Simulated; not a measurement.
NH$_{3}$: geometry relaxation

System: NH$_{3}$.
Method: RKS PBE0-D4/def2-TZVP.

Figures and captions count atoms from 1; the log counts them from 0 in places.

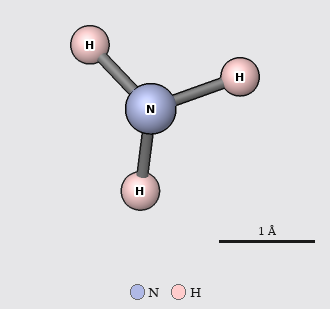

The structure as given in the input (ball-and-stick view, seen at a tilt). Bond lengths as drawn: H–N 1.01 Å.

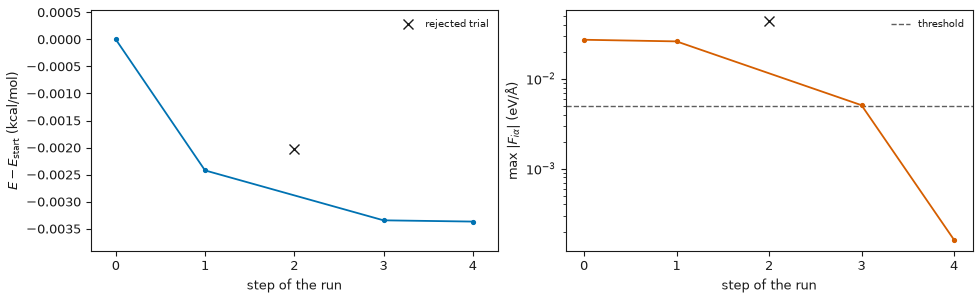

Progress of the relaxation, step by step (the first geometry is step 0 here and step 1 in the log). The atoms keep their places after the best rigid fit (all moves are under 0.005 Å). The energy falls by next to nothing (0.0 kcal/mol) in 4 geometry steps. The largest force component goes from 0.027 to 0.00016 eV/Å. The line search rejected the trial step at point 2 (counted from 0) and went back.

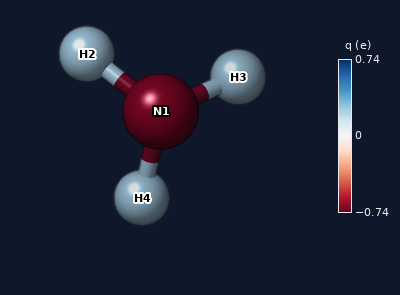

Mulliken charges, as the colour of each atom (ball-and-stick view, seen on its broad side; atoms are numbered from 1 in the order of the input; Mulliken charges depend strongly on the basis). By element: N −0.70 and H +0.23 e.

The input that produced these results follows, with the program's output.

Input file:
```yaml
crystal:
  periodic: [false, false, false]
  atoms:
    - {symbol: N, position_ang: [-0.012583, -0.253574, -1.533541]}
    - {symbol: H, position_ang: [0.720730, -0.782316, -1.989677]}
    - {symbol: H, position_ang: [-0.856516, -0.812395, -1.569105]}
    - {symbol: H, position_ang: [-0.176360, 0.576668, -2.089610]}
basis:
  gaussian: {orbitals: def2-TZVP}
hamiltonian: {xc: pbe0, dispersion: d4}
relax: {f_tol: 0.005, max_steps: 200}
```

Launch command:
```bash
dft run in.yaml --threads 4 --pin off --events-out ev --progress --plain --max-ram 9574MiB
```

Output:
```
Functional definition: PBE0
  name "PBE0"
  cite "Adamo & Barone, J. Chem. Phys. 110, 6158 (1999) doi:10.1063/1.478522"
  cite "Perdew, Burke & Ernzerhof, Phys. Rev. Lett. 77, 3865 (1996) doi:10.1103/PhysRevLett.77.3865"
  parent pbe
  parameter a = 0.25
  parameter kappa = 0.804
  parameter beta = 0.06672455060314922
  exchange = (1 - a)*pbe_x(kappa = kappa, mu = beta*pi^2/3) + a*exact_x
  correlation = pbe_c(beta = beta)
287 factors; their error is unknown
mean field evaluation 1: about -1532.4577 eV, gradient 5.4e1 eV
mean field evaluation 2: about -1528.0144 eV, gradient 6.8e1 eV
mean field evaluation 4: about -1537.8009 eV, gradient 1.4e-1 eV
mean field evaluation 8: about -1537.7991 eV, gradient 2.2e-1 eV
mean field -1537.79917004 eV, -56.5130771413 hartree, gradient 2.5e-5 eV, S^2 0.000000; 0 other end points of the search recorded, 0 dependent functions left out
the calculation of the forces begins
reference -1537.79918635 eV, -56.5130777406 hartree; 5, 5 occupied and 44, 44 virtual orbitals, 287 factors
relax step   1: F+E_penalty+E_count = -1537.80828131 eV  Δ(F+E_penalty+E_count) = +0.000e0 eV  max|allowed force component| = 2.718e-2 eV/Å  Δτ_max = 0.0000 Å  (21 SCF iters, accepted)
these checks for a lower state are left out or cut short: starts, cluster_reference, orbital_swaps, neighbouring_geometries, increment
287 factors; their error is unknown
mean field evaluation 16: about -1537.8010 eV, gradient 7.3e-5 eV
mean field -1537.79927424 eV, -56.5130809705 hartree, gradient 8.6e-6 eV, S^2 0.000000; 0 other end points of the search recorded, 0 dependent functions left out
the calculation of the forces begins
reference -1537.79929053 eV, -56.5130815692 hartree; 5, 5 occupied and 44, 44 virtual orbitals, 287 factors
relax step   2: F+E_penalty+E_count = -1537.80838567 eV  Δ(F+E_penalty+E_count) = -1.044e-4 eV  max|allowed force component| = 2.606e-2 eV/Å  Δτ_max = 0.0014 Å  (26 SCF iters, accepted)
these checks for a lower state are left out or cut short: starts, cluster_reference, orbital_swaps, neighbouring_geometries, increment
287 factors; their error is unknown
mean field -1537.79924670 eV, -56.5130799586 hartree, gradient 8.6e-6 eV, S^2 0.000000; 0 other end points of the search recorded, 0 dependent functions left out
the calculation of the forces begins
reference -1537.79926298 eV, -56.5130805566 hartree; 5, 5 occupied and 44, 44 virtual orbitals, 287 factors
relax step   3: F+E_penalty+E_count = -1537.80836926 eV  Δ(F+E_penalty+E_count) = +1.642e-5 eV  max|allowed force component| = 4.375e-2 eV/Å  Δτ_max = 0.0034 Å  (26 SCF iters, rejected (line search))
these checks for a lower state are left out or cut short: starts, cluster_reference, orbital_swaps, neighbouring_geometries, increment
287 factors; their error is unknown
mean field evaluation 32: about -1537.7993 eV, gradient 4.9e-5 eV
mean field -1537.79931082 eV, -56.5130823146 hartree, gradient 8.6e-6 eV, S^2 0.000000; 0 other end points of the search recorded, 0 dependent functions left out
the calculation of the forces begins
reference -1537.79932710 eV, -56.5130829130 hartree; 5, 5 occupied and 44, 44 virtual orbitals, 287 factors
relax step   4: F+E_penalty+E_count = -1537.80842578 eV  Δ(F+E_penalty+E_count) = -4.011e-5 eV  max|allowed force component| = 5.087e-3 eV/Å  Δτ_max = 0.0017 Å  (25 SCF iters, accepted)
these checks for a lower state are left out or cut short: starts, cluster_reference, orbital_swaps, neighbouring_geometries, increment
287 factors; their error is unknown
mean field -1537.79931150 eV, -56.5130823399 hartree, gradient 8.6e-6 eV, S^2 0.000000; 0 other end points of the search recorded, 0 dependent functions left out
the calculation of the forces begins
reference -1537.79932778 eV, -56.5130829381 hartree; 5, 5 occupied and 44, 44 virtual orbitals, 287 factors
relax step   5: F+E_penalty+E_count = -1537.80842727 eV  Δ(F+E_penalty+E_count) = -1.488e-6 eV  max|allowed force component| = 1.623e-4 eV/Å  Δτ_max = 0.0004 Å  (25 SCF iters, accepted)
287 factors; their error is unknown
mean field -1537.79931150 eV, -56.5130823399 hartree, gradient 8.6e-6 eV, S^2 0.000000; 1 other end points of the search recorded, 0 dependent functions left out
the calculation of the forces begins
reference -1537.79932778 eV, -56.5130829381 hartree; 5, 5 occupied and 44, 44 virtual orbitals, 287 factors
Total energy: -1537.80844355 eV, -56.5134179363 hartree
Atom 0 at    -0.011717    -0.252569    -1.530289 Å, force    -0.000040     0.000162    -0.000044 eV/Å
Atom 1 at     0.718508    -0.782039    -1.990429 Å, force    -0.000005    -0.000147     0.000012 eV/Å
Atom 2 at    -0.854867    -0.811803    -1.570957 Å, force     0.000068    -0.000074    -0.000013 eV/Å
Atom 3 at    -0.176653     0.574794    -2.090258 Å, force    -0.000024     0.000059     0.000045 eV/Å
Dipole moment:    -0.086918    -0.081754    -0.331823 e Å
```

Trajectory as extended XYZ (Å, eV, eV/Å), 5 frames, from step=1 to step=5:
```
4
Properties=species:S:1:pos:R:3:forces:R:3 step=1 energy=-1537.80828
N    -0.0126   -0.2536   -1.5335    0.0017   0.0075   0.0266
H     0.7207   -0.7823   -1.9897   -0.0266   0.0040  -0.0051
H    -0.8565   -0.8124   -1.5691    0.0272   0.0115  -0.0185
H    -0.1764    0.5767   -2.0896   -0.0022  -0.0230  -0.0030
4
Properties=species:S:1:pos:R:3:forces:R:3 step=2 energy=-1537.80839
N    -0.0122   -0.2531   -1.5322    0.0061   0.0090   0.0261
H     0.7195   -0.7821   -1.9899   -0.0044  -0.0039  -0.0084
H    -0.8555   -0.8120   -1.5700    0.0010  -0.0023  -0.0099
H    -0.1765    0.5756   -2.0898   -0.0027  -0.0028  -0.0078
4
Properties=species:S:1:pos:R:3:forces:R:3 step=3 energy=-1537.80837 accepted=F
N    -0.0114   -0.2522   -1.5291   -0.0116  -0.0141  -0.0437
H     0.7187   -0.7823   -1.9909   -0.0262   0.0201   0.0191
H    -0.8552   -0.8121   -1.5712    0.0319   0.0215   0.0036
H    -0.1768    0.5750   -2.0907    0.0060  -0.0274   0.0210
4
Properties=species:S:1:pos:R:3:forces:R:3 step=4 energy=-1537.80843
N    -0.0118   -0.2526   -1.5307    0.0011   0.0006   0.0051
H     0.7187   -0.7821   -1.9903   -0.0009  -0.0001  -0.0016
H    -0.8550   -0.8119   -1.5708    0.0003   0.0001  -0.0018
H    -0.1766    0.5750   -2.0902   -0.0005  -0.0006  -0.0017
4
Properties=species:S:1:pos:R:3:forces:R:3 step=5 energy=-1537.80843
N    -0.0117   -0.2526   -1.5303    0.0000   0.0002   0.0000
H     0.7185   -0.7820   -1.9904    0.0000  -0.0001   0.0000
H    -0.8549   -0.8118   -1.5710    0.0001  -0.0001   0.0000
H    -0.1767    0.5748   -2.0903    0.0000   0.0001   0.0000
```

Summary:

```csv
quantity,value
outcome,converged
total energy,−1537.8084 eV
mean-field energy,−1537.7993 eV
dispersion energy,−0.0091 eV
SCF solution under orbital rotations,stable
largest force (length of the vector) at the end,under 0.001 eV/Å
dipole moment,1.69 D
hardware,"4 threads of Arm Neoverse V2, 23 GiB of memory available, shared host"
wall time,0.8 s (CPU time 2.3 s)
peak memory,0.4 GiB
```
